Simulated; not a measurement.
# CH4Ge+ (doublet): one geometry, many settings

Aim: run CH4Ge+ (doublet) at one geometry under a spread of methods and options, and see what each costs and gives.

Computed with an electronic-structure code, Gaussian basis. Level: the settings change from run to run.

16 further runs of the same task are left out: 6 that didn't finish, 10 set aside as unsound or not needed.

### Step 1. The geometry

The geometry is a PBE0/def2-TZVP stationary point (not a proven minimum) of the parent state, kept for this charge and spin. No spin-orbit coupling is included. The filled d shell of Ge may be among the frozen orbitals whatever the setting's name suggests; the logs give the count.

6 atoms, charge 1, spin multiplicity 2.

Atoms are counted from 1 here; the program's logs count them from 0.

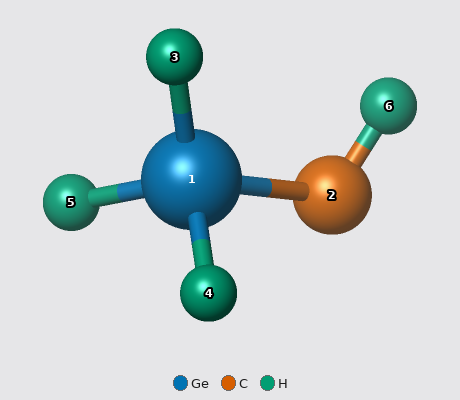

The geometry (germanium blue, carbon orange, hydrogen teal); atoms are numbered from 1 in the order of the file.

### Step 2. HF/6-31G

in.yaml reads:

```yaml
crystal:
  periodic: [false, false, false]
  atoms:
    - {symbol: Ge, position_ang: [0.000000, 0.014339, 0.274342]}
    - {symbol: C, position_ang: [0.000000, -0.148650, -1.681807]}
    - {symbol: H, position_ang: [0.000002, 1.406130, 0.943111]}
    - {symbol: H, position_ang: [1.247538, -0.768698, 0.724686]}
    - {symbol: H, position_ang: [-1.247540, -0.768695, 0.724686]}
    - {symbol: H, position_ang: [0.000001, 0.869212, -2.123146]}
basis:
  gaussian: {orbitals: 6-31G}
total_charge: 1
magnetization: {spin_polarized: false, initial_magnetization: 1}
hamiltonian: {xc: hf}
output: {orbitals: {seedname: orbitals}}
```

Launch:

```
dft run in.yaml --threads 1 --pin off --events-out ev --progress --plain --max-ram 2393MiB
```

Standard output:

```text
Functional definition: HF
  name "HF"
  cite "Fock, Z. Phys. 61, 126 (1930) doi:10.1007/BF01340294"
  parent pbe
  exchange = exact_x
  correlation = 0
505 factors; integrals over basis functions are off by at most 4.1e-4 eV
mean field evaluation 1: about -57543.6275 eV, gradient 1.1e1 eV
mean field evaluation 2: about -57543.6294 eV, gradient 1.1e1 eV
mean field evaluation 4: about -57544.7787 eV, gradient 1.1e0 eV
mean field evaluation 8: about -57544.7890 eV, gradient 4.4e-4 eV
mean field evaluation 16: about -57544.3422 eV, gradient 1.9e0 eV
mean field evaluation 32: about -57536.8299 eV, gradient 5.6e0 eV
mean field -57544.78895194 eV, -2114.7319887248 hartree, gradient 2.6e-5 eV, S^2 0.750000; 0 other end points of the search recorded, 0 dependent functions left out
reference -57544.78895194 eV, -2114.7319887248 hartree; 21, 20 occupied and 25, 26 virtual orbitals, 505 factors
Total energy: -57544.78895194 eV, -2114.7319887248 hartree
```

Wall time 0.48 s (1 thread of Arm Neoverse V2, shared host).

### Step 3. BCCD on ROHF/cc-pVDZ

Changes to in.yaml since step 2:

```diff
@@ -10,6 +10,7 @@
 basis:
-  gaussian: {orbitals: 6-31G}
+  gaussian: {orbitals: cc-pVDZ, point_charges: [{charge: -1.00, position_ang: [4.029, 0.535, 0.137]}]}
 total_charge: 1
 magnetization: {spin_polarized: false, initial_magnetization: 1}
-hamiltonian: {xc: hf}
-output: {orbitals: {seedname: orbitals}}
+hamiltonian: {pseudopotentials: {relativity: none}}
+correlation: {method: bccd, electrons: outside_noble_gas}
+output: {forces: true}
```

Launched as before.

Standard output (excerpt; [...] marks lines left out):

```text
Functional definition: HF
  name "HF"
  cite "Fock, Z. Phys. 61, 126 (1930) doi:10.1007/BF01340294"
  parent pbe
[...]
632 factors; integrals over basis functions are off by at most 8.7e-4 eV
[...]
mean field -57557.44811525 eV, -2115.1972043959 hartree, gradient 1.9e-6 eV, S^2 0.750000; 3 other end points of the search recorded, 0 dependent functions left out
[...]
determinant -57557.44811525 eV, -2115.1972043959 hartree, with singles and doubles -57563.50355640 eV, -2115.4197377536 hartree
determinant -57555.66353061 eV, -2115.1316221199 hartree, with singles and doubles -57561.87687855 eV, -2115.3599584453 hartree
15 core orbitals not correlated: weight in the atoms' cores, before any rotation towards them, 0.998 or more for the frozen orbitals, at most 0.001 for the correlated occupied ones
reference -57557.44811525 eV, -2115.1972043959 hartree; 6, 5 occupied and 40, 41 virtual orbitals, 632 factors
second order -4.72275777 eV of doubles, -0.04942453 eV of singles
cycle   1  -6.04213888 eV  change    1.3e-2 eV  update   1.7e-2
[...]
cycle  18  -6.03307073 eV  change   -3.9e-7 eV  update   6.3e-7
[...]
Total energy: -57563.48118598 eV, -2115.4189156559 hartree
Atom 0 at     0.000000     0.014339     0.274342 Å, force     0.633768    -1.105771     2.448986 eV/Å
Atom 1 at     0.000000    -0.148650    -1.681807 Å, force     0.038608     1.460799     0.595491 eV/Å
Atom 2 at     0.000002     1.406130     0.943111 Å, force    -0.080259     0.246997    -0.877108 eV/Å
Atom 3 at     1.247538    -0.768698     0.724686 Å, force     0.239416    -0.102002    -0.279243 eV/Å
Atom 4 at    -1.247540    -0.768695     0.724686 Å, force    -0.191763    -0.129603    -0.309311 eV/Å
Atom 5 at     0.000001     0.869212    -2.123146 Å, force     0.196251    -0.256929    -1.454483 eV/Å
Dipole moment:     0.246056     0.191453    -0.692372 e Å
```

Wall time 9 s (1 thread of Arm Neoverse V2, shared host).

From the report: correlation -6.0331 eV; largest double amplitude 0.05.

### Step 4. CCSD on UHF/cc-pVDZ

Changes to in.yaml since step 3:

```diff
@@ -10,7 +10,7 @@
 basis:
-  gaussian: {orbitals: cc-pVDZ, point_charges: [{charge: -1.00, position_ang: [4.029, 0.535, 0.137]}]}
+  gaussian: {orbitals: cc-pVDZ}
 total_charge: 1
-magnetization: {spin_polarized: false, initial_magnetization: 1}
-hamiltonian: {pseudopotentials: {relativity: none}}
-correlation: {method: bccd, electrons: outside_noble_gas}
+magnetization: {spin_polarized: true, initial_magnetization: 1}
+correlation: {method: ccsd, electrons: outside_noble_gas}
+accuracy: high
 output: {forces: true}
```

Same command.

Standard output (excerpt; [...] marks lines left out):

```text
Functional definition: HF
  name "HF"
  cite "Fock, Z. Phys. 61, 126 (1930) doi:10.1007/BF01340294"
  parent pbe
[...]
1390 factors; integrals over basis functions are off by at most 4.6e-9 eV
[...]
mean field -57554.08985716 eV, -2115.0737906874 hartree, gradient 1.5e-8 eV, S^2 0.758717; 10 other end points of the search recorded, 0 dependent functions left out
determinant -57554.08985716 eV, -2115.0737906874 hartree, with singles and doubles -57560.03969871 eV, -2115.2924433314 hartree
determinant -57552.66125843 eV, -2115.0212906525 hartree, with singles and doubles -57558.44064998 eV, -2115.2336793744 hartree
determinant -57551.44735281 eV, -2114.9766804435 hartree, with singles and doubles -57557.49424899 eV, -2115.1988997794 hartree
determinant -57550.76887253 eV, -2114.9517467534 hartree, with singles and doubles -57556.70056073 eV, -2115.1697322741 hartree
[...]
reference -57554.08985716 eV, -2115.0737906874 hartree; 6, 5 occupied and 40, 41 virtual orbitals, 1390 factors
second order -4.68467905 eV of doubles, -0.00000000 eV of singles
cycle   1  -5.94987466 eV  change   -3.3e-5 eV  update   2.4e-3
[...]
cycle  26  -5.95165049 eV  change  -1.8e-10 eV  update  3.9e-10
[...]
Total energy: -57560.04150765 eV, -2115.2925098086 hartree
Atom 0 at     0.000000     0.014339     0.274342 Å, force    -0.000001    -1.174440     2.415151 eV/Å
Atom 1 at     0.000000    -0.148650    -1.681807 Å, force     0.000002     1.436330     0.480655 eV/Å
Atom 2 at     0.000002     1.406130     0.943111 Å, force     0.000000     0.267227    -0.852585 eV/Å
Atom 3 at     1.247538    -0.768698     0.724686 Å, force     0.118895    -0.140320    -0.259486 eV/Å
Atom 4 at    -1.247540    -0.768695     0.724686 Å, force    -0.118896    -0.140320    -0.259486 eV/Å
Atom 5 at     0.000001     0.869212    -2.123146 Å, force    -0.000000    -0.248476    -1.524250 eV/Å
Dipole moment:     0.000000     0.179918    -0.728493 e Å
```

Run time: 30 s. Hardware: 1 thread of Arm Neoverse V2, shared host; peak memory 0.36 GiB.

From the report: ⟨S²⟩ of the determinant 0.759 (pure doublet: 0.75); correlation -5.9517 eV; T1 0.031; largest double amplitude 0.06.

### Step 5. CISD/def2-mTZVP

Changes to in.yaml since step 4:

```diff
@@ -10,7 +10,5 @@
 basis:
-  gaussian: {orbitals: cc-pVDZ}
+  gaussian: {orbitals: def2-mTZVP, fitting: {mean_field: def2-universal-jkfit}}
 total_charge: 1
-magnetization: {spin_polarized: true, initial_magnetization: 1}
-correlation: {method: ccsd, electrons: outside_noble_gas}
-accuracy: high
-output: {forces: true}
+magnetization: {spin_polarized: false, initial_magnetization: 1}
+correlation: {active_space: {ras: {orbitals: [10, 1, 46], electrons: 21, max_holes: 2, max_particles: 2}, fixed_orbitals: true}}
```

The command is unchanged.

Standard output:

```text
Functional definition: HF
  name "HF"
  cite "Fock, Z. Phys. 61, 126 (1930) doi:10.1007/BF01340294"
  parent pbe
  exchange = exact_x
  correlation = 0
413 factors; integrals over basis functions are off by at most 6.3e-1 eV
mean field evaluation 1: about -57553.2423 eV, gradient 1.3e1 eV
mean field evaluation 2: about -57554.6036 eV, gradient 5.3e0 eV
mean field evaluation 4: about -57554.8549 eV, gradient 5.9e-1 eV
mean field evaluation 8: about -57553.9855 eV, gradient 3.8e0 eV
mean field evaluation 16: about -57553.1540 eV, gradient 5.8e-1 eV
mean field -57554.85911184 eV, -2115.1020602754 hartree, gradient 1.4e-6 eV, S^2 0.750000; 5 other end points of the search recorded, 0 dependent functions left out
reference -57554.85911184 eV, -2115.1020602754 hartree; 21, 20 occupied and 46, 47 virtual orbitals, 413 factors
state -57562.65560594 eV, -2115.3885761489 hartree
Total energy: -57562.65560594 eV, -2115.3885761489 hartree
```

It took 32 s on 1 thread of Arm Neoverse V2, shared host; peak memory 0.3 GiB.

From the report: 277,367 determinants.

### Step 6. CCSDT(Q)/B/6-31G

Changes to in.yaml since step 5:

```diff
@@ -10,5 +10,7 @@
 basis:
-  gaussian: {orbitals: def2-mTZVP, fitting: {mean_field: def2-universal-jkfit}}
+  gaussian: {orbitals: 6-31G}
 total_charge: 1
-magnetization: {spin_polarized: false, initial_magnetization: 1}
-correlation: {active_space: {ras: {orbitals: [10, 1, 46], electrons: 21, max_holes: 2, max_particles: 2}, fixed_orbitals: true}}
+magnetization: {spin_polarized: true, initial_magnetization: 1}
+hamiltonian: {xc: {name: PBE0}}
+correlation: {method: ccsdt_q_b, electrons: outside_noble_gas}
+output: {forces: true}
```

Same command.

Standard output (excerpt; [...] marks lines left out):

```text
Functional definition: PBE0
  name "PBE0"
  cite "Adamo & Barone, J. Chem. Phys. 110, 6158 (1999) doi:10.1063/1.478522"
  cite "Perdew, Burke & Ernzerhof, Phys. Rev. Lett. 77, 3865 (1996) doi:10.1103/PhysRevLett.77.3865"
  parent pbe
[...]
911 factors; integrals over basis functions are off by at most 8.1e-8 eV
[...]
mean field -57587.83580991 eV, -2116.3139315770 hartree, gradient 4.2e-6 eV, S^2 0.767665; 4 other end points of the search recorded, 0 dependent functions left out
15 core orbitals not correlated: weight in the atoms' cores, before any rotation towards them, 0.996 or more for the frozen orbitals, at most 0.001 for the correlated occupied ones
reference -57544.23592973 eV, -2114.7116655335 hartree; 6, 5 occupied and 25, 26 virtual orbitals, 911 factors
second order -3.25287687 eV of doubles, -0.33513534 eV of singles
cycle   1  -3.90751780 eV  change   -3.3e-1 eV  update   1.0e-1
[...]
cycle  23  -4.43326996 eV  change   -7.8e-8 eV  update   5.8e-7
perturbative correction -0.00637015 eV, -0.0002340986 hartree
[...]
Total energy: -57548.67556984 eV, -2114.8748192982 hartree
Atom 0 at     0.000000     0.014339     0.274342 Å, force    -0.000001    -1.034373     2.016117 eV/Å
Atom 1 at     0.000000    -0.148650    -1.681807 Å, force     0.000002     1.676623     0.430528 eV/Å
Atom 2 at     0.000002     1.406130     0.943111 Å, force     0.000001     0.474337    -0.671232 eV/Å
Atom 3 at     1.247538    -0.768698     0.724686 Å, force     0.358356    -0.342252    -0.087699 eV/Å
Atom 4 at    -1.247540    -0.768695     0.724686 Å, force    -0.358357    -0.342251    -0.087699 eV/Å
Atom 5 at     0.000001     0.869212    -2.123146 Å, force    -0.000001    -0.432083    -1.600014 eV/Å
Dipole moment:     0.000000     0.175520    -0.697621 e Å
```

It took 1.8 min on 1 thread of Arm Neoverse V2, shared host; peak memory 1.4 GiB.

From the report: ⟨S²⟩ of the determinant 0.768 (pure doublet: 0.75); correlation -4.4396 eV; T1 0.019; largest double amplitude 0.07. The orbitals are Kohn-Sham ones, so correlation energy and T1 don't compare with those on Hartree-Fock orbitals.

### Step 7. All runs side by side

Where basis and cores are those of an earlier UCCSDT(Q)/cc-pVDZ run (-57560.2640 eV), and the state is the same kind, the miss against it is given.

| level | correlated | functions | energy (eV) | from UCCSDT(Q) (meV) | time |
| --- | --- | --- | --- | --- | --- |
| HF/6-31G |  | 46 | -57544.7890 |  | 0.48 s |
| BCCD on ROHF/cc-pVDZ (beside a point charge) | outside noble gas | 61 | -57563.4812 |  | 9 s |
| CCSD on UHF/cc-pVDZ | outside noble gas | 61 | -57560.0415 | 222.5 | 30 s |
| CISD/def2-mTZVP | valence | 67 | -57562.6556 |  | 32 s |
| CCSDT(Q)/B/6-31G (on PBE0 orbitals) | outside noble gas | 46 | -57548.6756 |  | 1.8 min |

### Step 8. Summary of results

```
quantity                                         value
    runs                                             5
quickest                              HF/6-31G, 0.48 s
 slowest  CCSDT(Q)/B/6-31G (on PBE0 orbitals), 1.8 min
```

Total energies in different bases, with other cores or another treatment of relativity can't be set against each other. CCSDT(Q)/B/6-31G (on PBE0 orbitals) took 230 times as long as HF/6-31G; the jobs differ in more than the method.
